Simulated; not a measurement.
**HfV2: structure and electronic properties**

Aim: for HfV2, relax cell and atoms, compute bands, density of states and charges and compare with the cell as listed.

Method: DFT PBE, scalar-relativistic, plane waves, PAW.

### 1 The starting structure

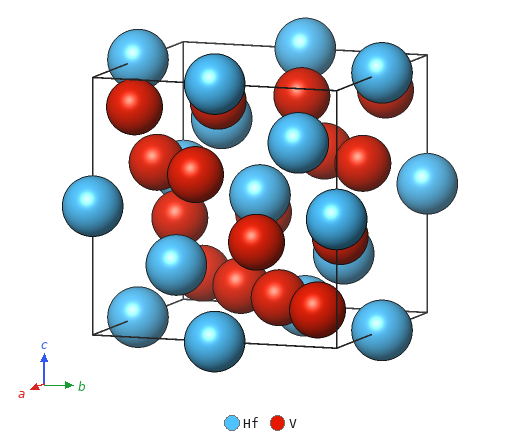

The starting structure, seen slightly off an axis (hafnium blue, vanadium red). The cell drawn here is the conventional one.

As a file:

```cif
data_structure
_symmetry_space_group_name_H-M 'P 1'
_symmetry_Int_Tables_number 1
_cell_length_a 5.2312
_cell_length_b 5.2312
_cell_length_c 5.2312
_cell_angle_alpha 60.000
_cell_angle_beta 60.000
_cell_angle_gamma 60.000
_cell_volume 101.22
loop_
_atom_site_label
_atom_site_type_symbol
_atom_site_fract_x
_atom_site_fract_y
_atom_site_fract_z
_atom_site_occupancy
Hf1 Hf 0.50000 0.50000 0.50000 1
Hf2 Hf 0.75000 0.75000 0.75000 1
V1 V 0.12500 0.12500 0.12500 1
V2 V 0.62500 0.12500 0.12500 1
V3 V 0.12500 0.12500 0.62500 1
V4 V 0.12500 0.62500 0.12500 1
```

The structure comes from the Crystallography Open Database.

### 2 Probe: one point at the start

input.yaml reads:

```yaml
crystal:
  lattice:
    - [0.0, 3.699, 3.699]
    - [3.699, 0.0, 3.699]
    - [3.699, 3.699, 0.0]
  atoms:
    - { symbol: Hf, position: [0.5, 0.5, 0.5] }
    - { symbol: Hf, position: [0.75, 0.75, 0.75] }
    - { symbol: V, position: [0.125, 0.125, 0.125], spin: 2.0 }
    - { symbol: V, position: [0.625, 0.125, 0.125], spin: 2.0 }
    - { symbol: V, position: [0.125, 0.125, 0.625], spin: 2.0 }
    - { symbol: V, position: [0.125, 0.625, 0.125], spin: 2.0 }
basis:
  ecutwfc: 420
kpoints:
  mp_grid: { grid: [4, 4, 4] }
hamiltonian:
  xc: pbe
scf:
  occupations: { method: gaussian, width: 0.1 }
  lower_state_search: "off"
output:
  forces: true
  stress: true
  eigenvalues: true
  populations: true
magnetization:
  spin_polarized: true
```

Launch:

```bash
> dft run input.yaml --threads 1 --pin off --max-ram 2560MiB --backend cpu --events-out ev --progress --plain --runs-dir out
```

What it wrote (excerpt; [...] marks lines left out):

```text
Warning: RAYON_NUM_THREADS=1 ignored (pool sized by the plan → 1); use --threads N
[...]
Pseudopotentials: kind: paw
Pseudopotential: Hf, paw, valence charge 26, recommended cutoff 420 eV (normal), Hf.paw
Pseudopotential: V, paw, valence charge 13, recommended cutoff 420 eV (normal), V.paw
Functional definition: PBE
[...]
Crystal: 6 atoms, lattice volume = 101.224 Å³
Basis set: ecut = 420 eV, 1989 PW (Γ), exchange–correlation on 72×72×72 points (8 copies of the dense FFT grid, shifted against one another)
Bands: 68, of which v1, the nominal top of the filled ones, is band 52 counted from 1 (51 counted from 0)
Symmetry: 48 space group operations
Space group: Fd-3m (ITA 227), of the structure as read, at distance tolerance 4.7e-5 Å
Magnetic group: BNS 227.128 (UNI 1630), of the structure as read, at distance tolerance 4.7e-5 Å
k-points: 8 of 64
[...]
Starting moments: Σ|m| = 8 μB on 4 of 6 sites
[...]
SCF iter   1: F=—  HF=-43092.706123 eV  |F-HF|=—  |Δ(HF+E_count)|=         —  Δρ=7.83e-2 (↑7.83e-2 ↓7.83e-2)  dr2=1.04e1  dr2_m=4.93e0  M=4.415 μB ∫|m|=4.416 μB  β_m=0.30  ethr=3.10e-3  ⟨swp⟩=3.8  Hψ=3095  notcnv=0
[...]
spin=Collinear: Kerker preconditioning applied to the charge; magnetization (m = ρ↑ − ρ↓) channel mixes plain (no charge-response kernel on spin).
[...]
SCF converged after 19 iterations
Magnetization: 1.7106 μB (52.8553 up, 51.1447 down)
Absolute magnetization: 1.7107 μB (∫|ρ↑−ρ↓|, with the PAW one-centre terms)
Spin contamination: 0.0093 ħ² per cell (⟨S²⟩ above its minimum at these occupations)
Per-site moments (μB) at R_I (Å): [(0.04394629845272693, 1.2651576196384766), (0.04394629845272741, 1.2651576196384768), (0.2731410265602251, 1.0789300432387285), (0.2731410265602253, 1.0789300432387285), (0.27314102656022554, 1.0789300432387285), (0.2731410265602253, 1.0789300432387285)]
Free energy (F): -43092.154604 eV
[...]
E sigma→0 (E₀):  -43092.121487 eV
Entropy (-TS):   -0.066234 eV (-11.039 meV/atom)
Fermi energy:    17.166003 eV
[...]
--- Forces (eV/Å), atoms counted from 1 ---
  atom   1  Hf     0.00000000     0.00000000     0.00000000
  atom   2  Hf     0.00000000     0.00000000     0.00000000
  atom   3  V      0.00000000    -0.00000000     0.00000000
  atom   4  V      0.00000000    -0.00000000    -0.00000000
  atom   5  V      0.00000000    -0.00000000    -0.00000000
  atom   6  V      0.00000000    -0.00000000     0.00000000
[...]
--- Stress (GPa, compression-positive) ---
       -3.987013      -0.000000       0.000000
        0.000000      -3.987013       0.000000
        0.000000       0.000000      -3.987013
  P = ⅓ Tr σ = -3.9870 GPa (-39.870 kbar)
--- Band table (eV; the first three rows and the last of 16) ---
[...]
--- Löwdin populations: 6 sites ---
  site symbol       q [e]    m [muB]
     0     Hf     26.0540     0.0671
     1     Hf     26.0540     0.0671
     2      V     12.8085     0.3622
     3      V     12.8085     0.3622
     4      V     12.8085     0.3622
     5      V     12.8085     0.3622
  spilling = 0.006327 (of n_electrons = 104.000000)
```

Wall time 8.8 s (1 thread of Intel Xeon Platinum 8559C (Emerald Rapids), shared host); peak memory 0.5 GiB.

Site by site:

```
atom  moment in the atom's sphere (μB)  Löwdin electrons
 Hf1                              0.04             26.05
 Hf2                              0.04             26.05
  V3                              0.27             12.81
  V4                              0.27             12.81
  V5                              0.27             12.81
  V6                              0.27             12.81
```

The Löwdin counts miss 0.66 of the 104 electrons, which the atomic orbitals do not span, so they are no charges.

Read-out: pressure -4.0 GPa, largest force 0.00 eV/Å, gap on this mesh none (metal). The gap decides the next run's mesh: 8×8×8 points.

### 3 The relaxation

input.yaml reads:

```yaml
crystal:
  lattice:
    - [0.0, 3.699, 3.699]
    - [3.699, 0.0, 3.699]
    - [3.699, 3.699, 0.0]
  atoms:
    - { symbol: Hf, position: [0.5, 0.5, 0.5] }
    - { symbol: Hf, position: [0.75, 0.75, 0.75] }
    - { symbol: V, position: [0.125, 0.125, 0.125], spin: 0.3 }
    - { symbol: V, position: [0.625, 0.125, 0.125], spin: 0.3 }
    - { symbol: V, position: [0.125, 0.125, 0.625], spin: 0.3 }
    - { symbol: V, position: [0.125, 0.625, 0.125], spin: 0.3 }
basis:
  ecutwfc: 420
kpoints:
  mp_grid: { grid: [8, 8, 8] }
hamiltonian:
  xc: pbe
scf:
  occupations: { method: gaussian, width: 0.1 }
output:
  forces: true
  stress: true
  eigenvalues: true
  populations: true
  write_density: true
  write_potential: true
  elf: true
  volumetric_format: npy
magnetization:
  spin_polarized: true
relax:
  adjacent_minimum: "off"
  f_tol: 0.005
  max_steps: 80
  cell: { stress_tol: 0.05 }
```

Launch:

```bash
> dft run input.yaml --threads 1 --pin off --max-ram 2560MiB --backend cpu --events-out ev --progress --plain --runs-dir out
```

What it wrote:

```text
Warning: RAYON_NUM_THREADS=1 ignored (pool sized by the plan → 1); use --threads N
Engine: dft, x86_64-unknown-linux-gnu
[... 4 set-up lines as earlier in the session ...]
  parameter kappa = 0.804
  parameter beta = 0.06672455060314922
  exchange = pbe_x(kappa = kappa, mu = beta*pi^2/3)
  correlation = pbe_c(beta = beta)
Crystal: 6 atoms, lattice volume = 101.224 Å³
Basis set: ecut = 420 eV, 1989 PW (Γ), exchange–correlation on 72×72×72 points (8 copies of the dense FFT grid, shifted against one another)
Bands: 64, of which v1, the nominal top of the filled ones, is band 52 counted from 1 (51 counted from 0)
[... 2 set-up lines as earlier in the session ...]
Magnetic group: BNS 227.128 (UNI 1630), of the structure as read, at distance tolerance 4.7e-5 Å
k-points: 29 of 512
Non-local potential: Hf, projectors of the file, l = 0: 3, l = 1: 2, l = 2: 2, l = 3: 3
Non-local potential: V, projectors of the file, l = 0: 3, l = 1: 2, l = 2: 3, l = 3: 1
PAW form: soft (Blöchl's): semilocal exchange-correlation on the pseudo side does not see the compensation charge
PAW one-centre angular grid: Hf, 590 points (default); XC on 64 Gauss nodes
PAW one-centre angular grid: V, 590 points (default); XC on 64 Gauss nodes
Initial density: superposition of atomic densities (chi_scale 0.1, normalization cell)
Starting moments: Σ|m| = 1.2 μB on 4 of 6 sites
Initial wavefunctions: pseudopotential atomic-orbital guess
Functional: x = pbe(κ = 0.804, μ = 0.2195149727645171), c = pbe(β = 0.06672455060314922)
SCF iter   1: F=—  HF=-43093.243530 eV  |F-HF|=—  |Δ(HF+E_count)|=         —  Δρ=3.24e-2 (↑3.24e-2 ↓2.93e-2)  dr2=4.89e0  dr2_m=1.54e-2  M=1.491 μB ∫|m|=1.491 μB  β_m=0.30  ethr=3.10e-3  ⟨swp⟩=4.0  Hψ=10641  notcnv=0
Mixer restart at iter 1: flushing history
preconditioner: auto → Kerker (q_TF=auto, 2.741 Å⁻¹)  [metal: Δε(μ)=0.001 eV  Ē_g=11.758 eV  σ=0.100 eV  W_gap=0.00  n_scr=26 (ndim 8)  ℏωp=30.4 eV  f_vac=0.000  D(μ)=20.34/eV (n_scr^D=338)]
spin=Collinear: Kerker preconditioning applied to the charge; magnetization (m = ρ↑ − ρ↓) channel mixes plain (no charge-response kernel on spin).
SCF iter   2: F=—  HF=-43091.695776 eV  |F-HF|=—  |Δ(HF+E_count)|=    1.55e0  Δρ=2.04e-2 (↑2.04e-2 ↓1.92e-2)  dr2=3.29e0  dr2_m=8.08e-3  M=1.628 μB ∫|m|=1.628 μB  β_m=0.52  ethr=3.10e-3  ⟨swp⟩=2.3  Hψ=5101  notcnv=0  defer=202
SCF iter   3: F=—  HF=-43092.005624 eV  |F-HF|=—  |Δ(HF+E_count)|=   3.10e-1  Δρ=1.20e-2 (↑1.17e-2 ↓1.20e-2)  dr2=1.83e0  dr2_m=1.63e-3  M=1.745 μB ∫|m|=1.745 μB  β_m=0.76  ethr=3.10e-3  ⟨swp⟩=2.0  Hψ=4639  notcnv=0  defer=202
SCF iter   4: F=—  HF=-43092.239906 eV  |F-HF|=—  |Δ(HF+E_count)|=   2.34e-1  Δρ=8.47e-3 (↑8.47e-3 ↓7.10e-3)  dr2=2.52e-1  dr2_m=9.80e-4  M=1.726 μB ∫|m|=1.726 μB  β_m=0.58  ethr=1.76e-3  ⟨swp⟩=2.7  Hψ=7244  notcnv=0  defer=205
SCF iter   5: F=—  HF=-43092.087271 eV  |F-HF|=—  |Δ(HF+E_count)|=         —  Δρ=5.07e-3 (↑5.07e-3 ↓2.36e-3)  dr2=5.13e-2  dr2_m=5.07e-3  M=1.592 μB ∫|m|=1.592 μB  β_m=0.58  ethr=2.42e-4  ⟨swp⟩=2.2  Hψ=6474  notcnv=0  defer=213
Mixer restart at iter 5: flushing history
SCF iter   6: F=—  HF=-43092.137843 eV  |F-HF|=—  |Δ(HF+E_count)|=   5.06e-2  Δρ=1.77e-3 (↑1.77e-3 ↓1.13e-3)  dr2=1.00e-2  dr2_m=8.95e-4  M=1.589 μB ∫|m|=1.589 μB  β_m=0.73  ethr=4.93e-5  ⟨swp⟩=2.0  Hψ=5817  notcnv=0  defer=213
SCF iter   7: F=—  HF=-43092.143696 eV  |F-HF|=—  |Δ(HF+E_count)|=   5.85e-3  Δρ=1.37e-3 (↑1.37e-3 ↓8.46e-4)  dr2=7.48e-3  dr2_m=2.30e-4  M=1.561 μB ∫|m|=1.561 μB  β_m=0.62  ethr=9.63e-6  ⟨swp⟩=2.0  Hψ=6311  notcnv=0  defer=213
SCF iter   8: F=—  HF=-43092.141885 eV  |F-HF|=—  |Δ(HF+E_count)|=   1.81e-3  Δρ=4.05e-4 (↑2.18e-4 ↓4.05e-4)  dr2=8.66e-5  dr2_m=5.89e-5  M=1.545 μB ∫|m|=1.545 μB  β_m=0.71  ethr=7.19e-6  ⟨swp⟩=2.1  Hψ=5704  notcnv=0  defer=213
SCF iter   9: F=—  HF=-43092.142303 eV  |F-HF|=—  |Δ(HF+E_count)|=   4.18e-4  Δρ=4.17e-4 (↑2.09e-4 ↓4.17e-4)  dr2=1.01e-4  dr2_m=8.40e-5  M=1.520 μB ∫|m|=1.520 μB  β_m=0.85  ethr=8.32e-8  ⟨swp⟩=2.0  Hψ=6524  notcnv=0  defer=213
SCF iter  10: F=—  HF=-43092.142443 eV  |F-HF|=—  |Δ(HF+E_count)|=   1.40e-4  Δρ=3.92e-4 (↑3.92e-4 ↓1.88e-4)  dr2=7.34e-5  dr2_m=6.90e-5  M=1.486 μB ∫|m|=1.486 μB  β_m=0.93  ethr=8.32e-8  ⟨swp⟩=2.0  Hψ=6641  notcnv=0  defer=213
SCF iter  11: F=—  HF=-43092.142462 eV  |F-HF|=—  |Δ(HF+E_count)|=   1.92e-5  Δρ=1.80e-4 (↑1.80e-4 ↓1.73e-4)  dr2=3.22e-6  dr2_m=2.80e-5  M=1.435 μB ∫|m|=1.435 μB  β_m=0.96  ethr=7.06e-8  ⟨swp⟩=2.0  Hψ=5891  notcnv=0  defer=213
SCF iter  12: F=—  HF=-43092.142503 eV  |F-HF|=—  |Δ(HF+E_count)|=   4.10e-5  Δρ=1.12e-4 (↑5.84e-5 ↓1.12e-4)  dr2=1.59e-5  dr2_m=5.31e-6  M=1.369 μB ∫|m|=1.369 μB  β_m=0.98  ethr=3.10e-9  ⟨swp⟩=2.3  Hψ=6908  notcnv=0  defer=213
SCF iter  13: F=—  HF=-43092.142523 eV  |F-HF|=—  |Δ(HF+E_count)|=   1.96e-5  Δρ=2.74e-5 (↑2.74e-5 ↓2.34e-5)  dr2=1.23e-6  dr2_m=4.21e-7  M=1.311 μB ∫|m|=1.311 μB  β_m=0.99  ethr=3.10e-9  ⟨swp⟩=2.3  Hψ=6822  notcnv=0  defer=213
SCF iter  14: F=—  HF=-43092.142525 eV  |F-HF|=—  |Δ(HF+E_count)|=   2.36e-6  Δρ=1.74e-5 (↑1.74e-5 ↓1.51e-5)  dr2=5.93e-7  dr2_m=1.59e-7  M=1.299 μB ∫|m|=1.299 μB  β_m=1.00  ethr=1.18e-9  ⟨swp⟩=2.0  Hψ=5532  notcnv=0  defer=213
SCF iter  15: F=—  HF=-43092.142527 eV  |F-HF|=—  |Δ(HF+E_count)|=   1.28e-6  Δρ=7.70e-6 (↑6.13e-6 ↓7.70e-6)  dr2=5.09e-8  dr2_m=3.47e-8  M=1.287 μB ∫|m|=1.287 μB  β_m=1.00  ethr=5.70e-10  ⟨swp⟩=2.0  Hψ=5514  notcnv=0  defer=213
SCF iter  16: F=—  HF=-43092.142527 eV  |F-HF|=—  |Δ(HF+E_count)|=   2.95e-7  Δρ=2.97e-6 (↑2.97e-6 ↓2.75e-6)  dr2=1.58e-8  dr2_m=5.31e-9  M=1.280 μB ∫|m|=1.280 μB  β_m=1.00  ethr=4.89e-11  ⟨swp⟩=2.0  Hψ=6803  notcnv=0  defer=213
SCF iter  17: F=—  HF=-43092.142527 eV  |F-HF|=—  |Δ(HF+E_count)|=   5.17e-8  Δρ=8.31e-7 (↑8.31e-7 ↓7.51e-7)  dr2=1.68e-9  dr2_m=2.73e-10  M=1.277 μB ∫|m|=1.277 μB  β_m=0.98  ethr=1.52e-11  ⟨swp⟩=2.0  Hψ=6453  notcnv=0  defer=213
SCF iter  18: F=-43092.142527 eV  HF=-43092.142527 eV  |F-HF|=2.91e-11  |Δ(HF+E_count)|=   2.50e-9  Δρ=1.72e-7 (↑1.54e-7 ↓1.72e-7)  dr2=5.78e-11  dr2_m=1.44e-11  M=1.276 μB ∫|m|=1.276 μB  ethr=1.62e-12  ⟨swp⟩=9.9  Hψ=21665  notcnv=0
SCF 1 converged in 18 iterations: F = -43092.142527 eV  dr2 = 5.78e-11
relax step   1: F+E_penalty+E_count = -43092.14252710 eV  Δ(F+E_penalty+E_count) = +0.000e0 eV  max|allowed force component| = 2.506e-18 eV/Å  Δτ_max = 0.0000 Å  P = -4.168 GPa  Ω = 101.224 Å³  (18 SCF iters, accepted)
[... 26 lines left out ...]
relax step   2: F+E_penalty+E_count = -43092.17415817 eV  Δ(F+E_penalty+E_count) = -3.163e-2 eV  max|allowed force component| = 3.797e-17 eV/Å  Δτ_max = 0.0000 Å  P = +2.681 GPa  Ω = 96.230 Å³  energy of the carried Pulay correction = +2.013e-3 eV  (14 SCF iters, dr2 threshold 6.00e-7 eV, accepted)
[... 22 lines left out ...]
relax step   3: F+E_penalty+E_count = -43092.18780481 eV  Δ(F+E_penalty+E_count) = -1.365e-2 eV  max|allowed force component| = 4.144e-17 eV/Å  Δτ_max = 0.0000 Å  P = -0.196 GPa  Ω = 98.125 Å³  energy of the carried Pulay correction = +1.238e-3 eV  (13 SCF iters, dr2 threshold 6.00e-7 eV, accepted)
[... 14 lines left out ...]
relax step   4: F+E_penalty+E_count = -43092.18794322 eV  Δ(F+E_penalty+E_count) = -1.384e-4 eV  max|allowed force component| = 3.797e-17 eV/Å  Δτ_max = 0.0000 Å  P = +0.002 GPa  Ω = 97.988 Å³  energy of the carried Pulay correction = +1.293e-3 eV  (8 SCF iters, dr2 threshold 9.64e-8 eV, accepted)
[... 20 lines left out ...]
relax step   5: F+E_penalty+E_count = -43092.18661979 eV  Δ(F+E_penalty+E_count) = +1.323e-3 eV  max|allowed force component| = 3.585e-17 eV/Å  Δτ_max = 0.0000 Å  P = +0.004 GPa  Ω = 97.988 Å³  stress off target by 4.49e-3 GPa  SCF on the basis re-selected at this cell (its energy is not comparable with the rows above)  (14 SCF iters)
basis re-selected at this cell: Δ(F+E_penalty+E_count) = +1.323e-3 eV, ΔP = +0.003 GPa vs the last step (what re-selecting the basis moved, of the pressure what is left beyond the Pulay correction that the steps carried, after the strain that the cell walked since its last selection, with what the two solves' SCF thresholds leave and, on support functions, any second-order correction that the steps lacked; it is no measure of the basis error at this ecutwfc). This SCF's stress stands 4.49e-3 GPa from its target on what of the cell is left free (relax.cell.stress_tol is 5.00e-2 GPa) and its largest allowed force component is 3.59e-17 eV/Å (relax.f_tol is 5.00e-3 eV/Å): within both
SCF converged after 14 iterations
Magnetization: 0.0000 μB (52.0000 up, 52.0000 down)
Absolute magnetization: 0.0000 μB (∫|ρ↑−ρ↓|, with the PAW one-centre terms)
Spin contamination: 0.0000 ħ² per cell (⟨S²⟩ above its minimum at these occupations)
Per-site moments (μB) at R_I (Å): [(4.168767244733445e-7, 1.2515313391521725), (4.1687672396396064e-7, 1.2515313391521725), (7.231358861452481e-7, 1.0673095121949583), (7.2313588628557e-7, 1.0673095121949583), (7.231358862652746e-7, 1.0673095121949583), (7.231358863372887e-7, 1.0673095121949583)]
Free energy (F): -43092.186620 eV
Harris-Foulkes:  -43092.186620 eV  (|F-HF|=1.46e-11)
Internal energy: -43092.110685 eV  (E = F + TS)
E sigma→0 (E₀):  -43092.148652 eV
Entropy (-TS):   -0.075935 eV (-12.656 meV/atom)
Fermi energy:    17.797904 eV
--- Per-component energies (eV) ---
  E_band       = -491.901145
  E_kinetic    = 2194.650334
  E_local      = -13876.727609  (includes V_loc(G=0)·N_el)
  E_nonlocal   = -2667.782983
  E_hartree    = 6500.728244
  E_xc         = -1121.936832
  E_vxc        = -1193.840222  (∫ρ·V_xc dr)
  E_paw        = -18308.041449  (= ΣΔE_a)
  E_vpaw       = 2050.341789  (= ΣTr[D̂ρ^β])
  E_aug_tail   = 0.001065  (compensation charges beyond the density's cutoff)
  E_ewald      = -15813.001455
  E_smearing   = -0.075935  (= −TS)
  E_closure    = 0.000000  (closes the sum)
  Σ components = -43092.186620   (vs F -43092.186620, Δ=0.00e0)
--- Forces (eV/Å), atoms counted from 1 ---
  atom   1  Hf     0.00000000     0.00000000     0.00000000
  atom   2  Hf    -0.00000000    -0.00000000    -0.00000000
  atom   3  V      0.00000000    -0.00000000     0.00000000
  atom   4  V      0.00000000    -0.00000000     0.00000000
  atom   5  V      0.00000000     0.00000000     0.00000000
  atom   6  V     -0.00000000     0.00000000     0.00000000
  max |Σ_I F_I| component: 2.31e-18 eV/Å
--- Stress (GPa, compression-positive) ---
        0.004490       0.000000       0.000000
        0.000000       0.004490       0.000000
        0.000000       0.000000       0.004490
  P = ⅓ Tr σ = 0.0045 GPa (0.045 kbar)
--- Band table (eV; the first three rows and the last of 58) ---
  k-point 0 ↑: bands = ["-45.6412", "-45.4648", "-45.4648", "-45.4648", "-43.1346", "-43.0947", "-20.0412", "-19.6437", "-19.6437", "-19.6437", "-19.5183", "-19.5183", "-19.1707", "-19.1707", "-19.1707", "-19.0112", "-19.0112", "-19.0112", "-11.9212", "-11.9212", "-11.9212", "-11.6873", "-11.6873", "-11.6873", "6.8791", "6.8919", "6.8919", "6.8919", "6.8988", "6.8988", "6.8988", "6.9173", "6.9173", "6.9173", "6.9241", "6.9241", "6.9241", "6.9263", "11.1957", "14.6875", "15.5961", "15.5961", "15.5961", "16.4864", "16.4864", "16.4864", "17.1862", "17.1862", "17.4947", "17.4947", "18.2503", "18.2503", "18.2503", "19.4761", "19.4761", "19.4761", "19.8406", "19.8406", "20.0389", "20.0389", "20.0389", "20.3369", "21.4414", "21.4414"]
[... 3 lines left out ...]
--- Relaxed structure (4 steps of the walk, 4 accepted, 1 SCFs on fresh bases) ---
  F+E_penalty+E_count = -43092.18661979 eV   max|allowed force component| = 3.585e-17 eV/Å   (the final SCF, on the basis selected at the relaxed cell)
  cell:  # Å, volume = 97.9883 Å³
    - [6.910598313307589e-34, 3.6591602118689037, 3.6591602118689037]
    - [3.6591602118689037, 1.047735874894861e-33, 3.6591602118689037]
    - [3.6591602118689037, 3.6591602118689037, 6.114446439474708e-34]
  atoms:
    - { symbol: Hf, position: [0.5000000000000001, 0.5000000000000001, 0.5000000000000001] }
    - { symbol: Hf, position: [0.75, 0.75, 0.75] }
    - { symbol: V, position: [0.12500000000000003, 0.12500000000000003, 0.12500000000000003] }
    - { symbol: V, position: [0.6249999999999999, 0.12500000000000003, 0.12500000000000006] }
    - { symbol: V, position: [0.12500000000000003, 0.12500000000000003, 0.6249999999999999] }
    - { symbol: V, position: [0.12500000000000003, 0.6249999999999999, 0.12500000000000006] }
--- Löwdin populations: 6 sites ---
  site symbol       q [e]    m [muB]
     0     Hf     26.0778     0.0000
     1     Hf     26.0778     0.0000
     2      V     12.8084     0.0000
     3      V     12.8084     0.0000
     4      V     12.8084     0.0000
     5      V     12.8084     0.0000
  spilling = 0.005872 (of n_electrons = 104.000000)
```

Run time: 1.8 min. Hardware: 1 thread of Intel Xeon Platinum 8559C (Emerald Rapids), shared host; peak memory 0.68 GiB.

The steps of the relaxation:

| step | energy from step 1 (eV/cell) | largest force component (eV/Å) | pressure (GPa) | volume (Å³) |
| --- | --- | --- | --- | --- |
| 1 | 0.0000 | 0.0000 | -4.17 | 101.22 |
| 2 | -0.0316 | 0.0000 | 2.68 | 96.23 |
| 3 | -0.0453 | 0.0000 | -0.20 | 98.12 |
| 4 | -0.0454 | 0.0000 | 0.00 | 97.99 |
| 5 | -0.0441 | 0.0000 | 0.00 | 97.99 |

Step 1 is the start. Step 5 repeats the geometry before it on a plane-wave basis chosen anew for that cell, so its energy need not be comparable with the rows above.

Lengths and angles in the start's conventional setting:

|  | before | after | change |
| --- | --- | --- | --- |
| a (Å) | 7.398 | 7.318 | -1.1 % |
| b (Å) | 7.398 | 7.318 | -1.1 % |
| c (Å) | 7.398 | 7.318 | -1.1 % |
| volume (Å³/atom) | 16.87 | 16.33 | -3.2 % |
| shortest distance (Å) | 2.616 | 2.587 | -1.1 % |
| space group (0.01 Å) | Fd-3m | Fd-3m | same |

Forces and stress were held to the start's 48 operations: a distortion of lower symmetry was not tested.

Per atom:

```
atom  Löwdin electrons
 Hf1             26.08
 Hf2             26.08
  V3             12.81
  V4             12.81
  V5             12.81
  V6             12.81
```

The Löwdin counts miss 0.61 of the 104 electrons, which the atomic orbitals do not span, so they are no charges.

The maps below are laid out on this run's own conventional cell (a, b, c = 7.318, 7.318, 7.318 Å).

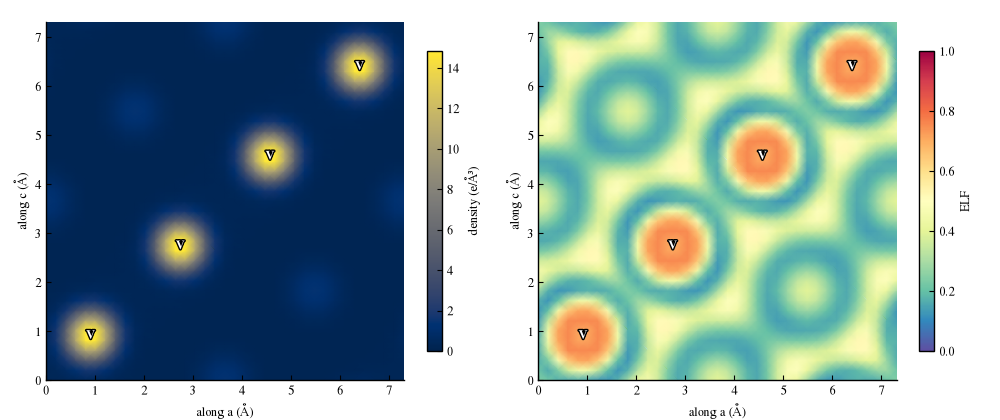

Density (left) and ELF (right) in a lattice plane of the grid's cell (edges 7.32 and 7.32 Å, at 0.125 of the third edge), which holds V. Only atoms in the plane are labelled. Both are smooth fields of the valence electrons: close to the nuclei they are not physical.

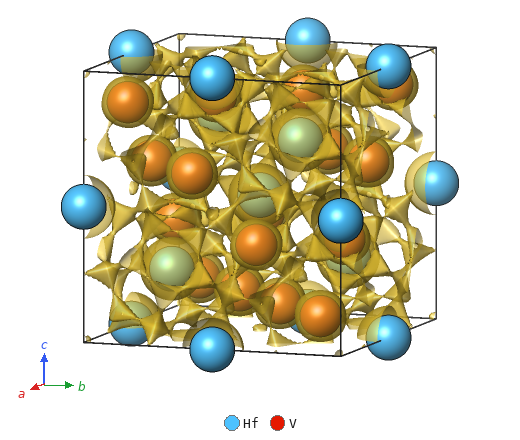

Surface of ELF = 0.49, drawn in one cell.

The highest ELF values outside the cores: 0.55 between the atoms, 1.7 Å from V.

(Continued in part 2 of 2.)
